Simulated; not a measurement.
# Cd_i (6-fold void) in Na2CdCl4 (Pbam), charge 0, part 2 of 2

Wanted: the geometry of Cd_i (6-fold void) at charge 0 in Na2CdCl4 (Pbam), and the states that it brings. We take a cell of 42 host atoms with 1 Cd put in.

Plane-wave PAW DFT, PBEsol; relaxation and single points of a defect supercell.

So far: The structure; Relaxing the atoms, PBEsol.

**3. Levels and charges at this geometry**

Level of this step: plane-wave PAW DFT, PBEsol; single point of a neutral defect supercell on the structure relaxed with PBEsol.

The relaxed structure is kept and the sampling changed to a 2×2×2 shifted mesh. This run also reports how far each state near the gap is spread.

The sampling is now a 2×2×2 shifted mesh.

File q0.point/input.yaml:

```yaml
crystal:
  checkpoint: "../q0.relax.run"
  host: checkpoint
basis:
  ecutwfc: 420
  xc_grid: 2
hamiltonian:
  xc: pbesol
kpoints:
  mp_grid: { grid: [2, 2, 2], shift: [0.5, 0.5, 0.5] }
scf:
  occupations: { method: fermi_dirac, width: 0.01 }
  max_iter: 80
output:
  forces: true
  eigenvalues: true
  charged_corrections:
    epsilon: [2.92, 3.06, 3.11]
    static_epsilon: [7.21, 10.01, 7.47]
    defect_position: [0.484014, 0.031612, 0.666667]
  eigenstates: { localisation: true }
  populations: true
  band_densities: [{ bands: [v1, v1] }, { bands: [c1, c1] }]
  write_density: true
  write_potential: true
  volumetric_format: npy
  elf: true
checkpoint:
  read: "../q0.relax.run"
  write: "../q0.point.run"
  compress: false
  write_wavefunctions: false
  write_every: 100000
```

Run with:

```
dft run input.yaml --threads 4 --pin off --max-ram 6594MiB --backend cpu --events-out ev --progress --plain --runs-dir out
```

Numbers of over 12 decimals in the logs are rounded to 6 here.

The log of the run:

```text
[...]
crystal.checkpoint: the structure is that of <dir>, a `relax` run, at its step 7: its result, under pbesol at a charge of 0 e; 43 atoms read, 0 with a starting moment; crystal.structure_sha256 for this input is
[...]
Crystal: 43 atoms, lattice volume = 973.754 Å³
Basis set: ecut = 420 eV, 19019 PW (Γ), exchange–correlation on 96×160×160 points (8 copies of the dense FFT grid, shifted against one another)
Bands: 251, of which v1, the nominal top of the filled ones, is band 208 counted from 1 (207 counted from 0)
Symmetry: 1 space group operations
[...]
k-points: 4 of 8 (time reversal used)
[...]
Stability of the state it starts from, as read at its close in the unpolarized treatment: not read negative (Ritz values of 1 − χ₀K, real part plus size of imaginary part, from 1.0 to 1.2, by its mixing steps under no symmetry)
[...]
iter 1 solved again at ethr=8.46e-8 eV; its pass at ethr=3.10e-3 eV (dr2=3.52e-4 eV) is discarded
[...]
SCF iter   5: F=-100519.199573 eV  HF=-100519.199573 eV  |F-HF|=1.53e-9  |Δ(HF+E_count)|=   4.09e-8  Δρ=1.35e-6  dr2=1.61e-8  ethr=2.40e-11  ⟨swp⟩=11.0  Hψ=6317  notcnv=0
SCF 1 converged in 5 iterations: F = -100519.199573 eV  dr2 = 1.61e-8
[...]
SCF converged after 5 iterations
Free energy (F): -100519.199573 eV
[...]
Internal energy: -100519.199573 eV  (E = F + TS)
E sigma→0 (E₀):  -100519.199573 eV
Fermi energy:    6.509899 eV
[...]
--- Forces (eV/Å), atoms counted from 1 ---
  atom   1  Na     0.00459965    -0.00768951     0.00210151
  atom   2  Na    -0.00342351     0.00668778    -0.00383352
  [... 14 atoms left out ...]
  atom  17  Na    -0.00204013     0.00948814    -0.00291895
  [... 9 atoms left out ...]
  atom  27  Cl    -0.00541115     0.00571816    -0.00475909
  atom  28  Cl     0.00387956     0.00621882    -0.00287307
  [... 2 atoms left out ...]
  atom  31  Na    -0.00555899     0.01297513     0.01013282
  [... 2 atoms left out ...]
  atom  34  Cd     0.00182516    -0.00123543     0.00424191
  [... 2 atoms left out ...]
  atom  37  Cl     0.00519542    -0.00557166    -0.00170335
  [... 1 atom left out ...]
  atom  39  Cl     0.00286462    -0.01060431     0.00142875
  [... 1 atom left out ...]
  atom  41  Cl    -0.00795283    -0.00269983    -0.00406942
  atom  42  Cl     0.00202586    -0.00367427     0.00688156
  atom  43  Cd    -0.00242932    -0.00048795    -0.00188944
  max |Σ_I F_I| component: 5.83e-6 eV/Å
--- Band table (eV) ---
[...]
[... further k-points left out ...]
--- Löwdin populations: 43 sites ---
  site symbol       q [e]
     0     Na      8.3144
     1     Na      8.3144
  [... 14 atoms left out ...]
    16     Na      8.3392
  [... 9 atoms left out ...]
    26     Cl      7.6144
    27     Cl      7.6148
  [... 2 atoms left out ...]
    30     Na      8.3394
  [... 2 atoms left out ...]
    33     Cd     18.6679
  [... 2 atoms left out ...]
    36     Cl      7.6106
  [... 1 atom left out ...]
    38     Cl      7.6139
  [... 1 atom left out ...]
    40     Cl      7.6146
    41     Cl      7.6148
    42     Cd     19.6962
  spilling = 0.004074 (of n_electrons = 416.000000)
--- Band densities, each state counted as filled ---
  window                                       electrons  max residual (eV)  cut levels
  bands: [v1, v1]                               2.000000             1.0e-9           0
  bands: [c1, c1]                               2.000000             1.3e-4           0
```

It took 53 s on 4 threads of Arm Neoverse V2, shared host; peak memory 4.2 GiB; 3.4 min of CPU time.

The column dr2 measures how far the density is from self-consistency, as an energy; F and HF (Harris–Foulkes) agree once it is small.

Under PBEsol at a 2×2×2 shifted mesh the largest force component on this structure is 0.01 eV/Å.

States next to the filling edge at the first k-point, on the run's own zero (eigenstates.tsv). The participation number counts the atoms that a state is spread over, of 43; bands count from 0.

```csv
spin,band,energy (eV),occupation,participation,largest share on,share
both,202,2.913,2.00,12.6,Cl13,0.13
both,203,2.968,2.00,20.3,Cl12,0.08
both,204,3.010,2.00,21.5,Cl38,0.08
both,205,3.054,2.00,22.0,Cl23,0.08
both,206,3.116,2.00,18.8,Cl9,0.09
both,207,5.572,2.00,4.1,Cd43,0.47
both,208,7.446,0.00,16.7,Cd34,0.19
both,209,7.779,0.00,13.6,Cd34,0.19
both,210,8.049,0.00,19.9,Cd19,0.11
both,211,8.094,0.00,22.9,Cd20,0.09
both,212,8.184,0.00,17.8,Cd5,0.12
```

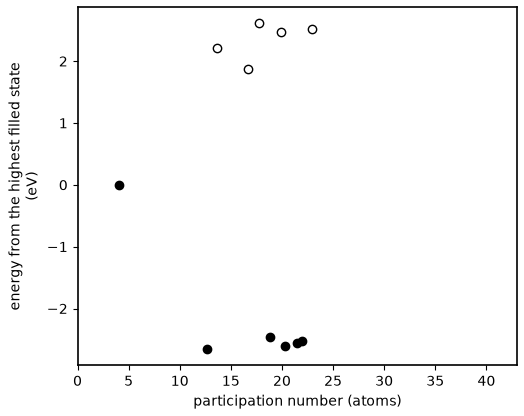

States next to the filling edge at the first k-point: energy against spread. Filled marks are occupied, open marks empty.

Under PBEsol at the first k-point of a 2×2×2 shifted mesh, the highest filled state is spread over 4 of 43 atoms, and the lowest empty one, 1.87 eV above it, is spread over 17 of 43 atoms.

Valence electrons by atom (Löwdin), nearest atoms first, with the excess over far atoms of the same element, which can also hold differences between inequivalent host sites (the log counts sites from 0):

```csv
atom,distance from the centre (Å),electrons,excess
Cd43,0.35,19.696,1.045
Na31,2.93,8.339,0.025
Na17,2.94,8.339,0.025
Cl28,2.96,7.615,-0.001
Cl42,2.96,7.615,-0.001
Cl41,3.00,7.615,-0.001
Cl27,3.01,7.614,-0.001
Cl37,3.20,7.611,-0.005
```

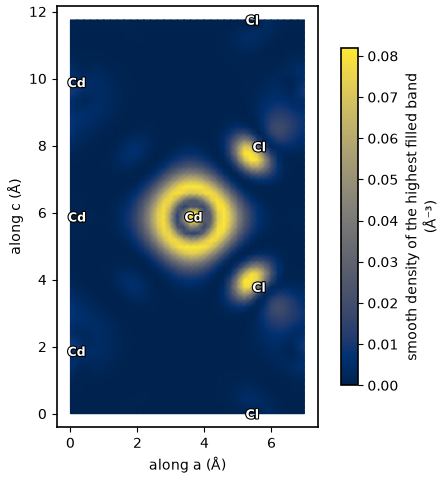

Smooth density of the highest filled band in the ac plane at fractional y = 0.032, through the centre, with atoms of Cd and Cl within 0.45 Å of it.

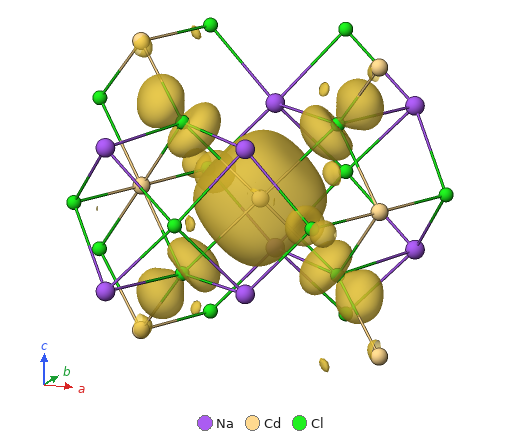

Surface of smooth density of the highest filled band = 0.012 Å⁻³, which holds about 70 % of the integral of its size. Atoms within 5.5 Å of the centre are drawn.

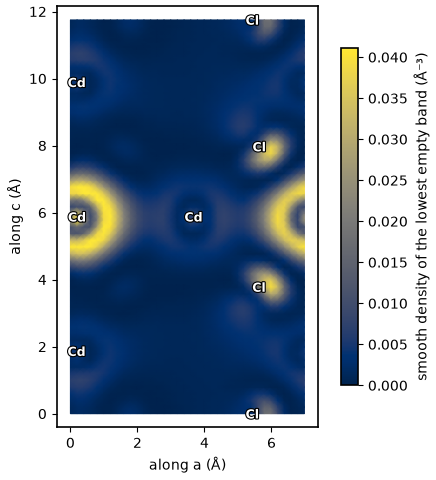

Smooth density of the lowest empty band in the ac plane at fractional y = 0.032, through the centre, with atoms of Cd and Cl within 0.45 Å of it.

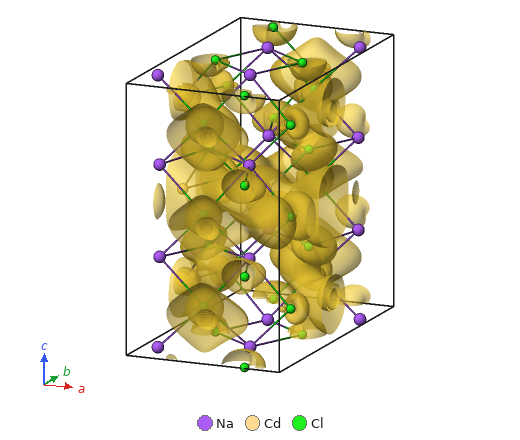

Surface of smooth density of the lowest empty band = 0.0027 Å⁻³, which holds about 70 % of the integral of its size. Bonds to atoms that aren't drawn are left out.

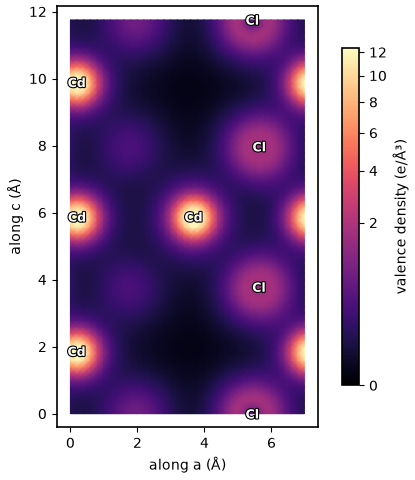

Valence density in the ac plane at fractional y = 0.032, through the centre, with atoms of Cd and Cl within 0.45 Å of it. It is the smooth field of the valence electrons, not physical close to the nuclei. The colour scale is stretched toward low values.

**4. Summary of results**

```
charge                                                                 : 0
total moment                                                           : none, the run has no spin polarisation
energy gained in the first finished relaxation of this state as set up : 1.37 eV, from the start as set up
largest displacement from the places given at the start                : 0.36 Å
neighbours of Cd43                                                     : Cl 2.95, Cl 2.95, Cl 2.96, Cl 2.97, Na 3.20, Na 3.20, Na 3.22, Na 3.22 Å
highest filled state at the first k-point                              : spread over 4 of 43 atoms
lowest empty state at the first k-point                                : 1.87 eV above it, spread over 17 of 43 atoms
```

What this shows: At charge 0 the cell relaxes by 1.37 eV from its start (a figure that depends in part on that start) in its first finished relaxation; after the last one (PBEsol) atoms stand up to 0.36 Å from the places given at the start; at the first k-point the highest filled state is spread over 4 of 43 atoms and the lowest empty one lies 1.87 eV above it. The energy fell by 1.375 eV from the randomly displaced start; against the sites as typed, Cd43 ends farthest off, by 0.36 Å, once the mean shift is taken out. Keep in mind: the images are only 7.0 Å apart; PBEsol makes the gap too small and tends to spread out bound carriers; spin–orbit coupling, which can matter with heavy atoms, is left out.

[Logs are printed without paths, hosts, clocks, repeated set-up lines and the standing remarks that a program may print on its own settings, such as how far it seeks lower states.]

[Hosts, paths, dates, database ids (printed as entryN), source tags and the programs' standing remarks are cut or masked in the printed files.]

[A defect's name tells the site on which it was built; relaxed atoms can leave that site.]

[For some hosts the program warned that the k-mesh of the response run may be too coarse for force constants and the static dielectric constant; such warnings are not shown here.]
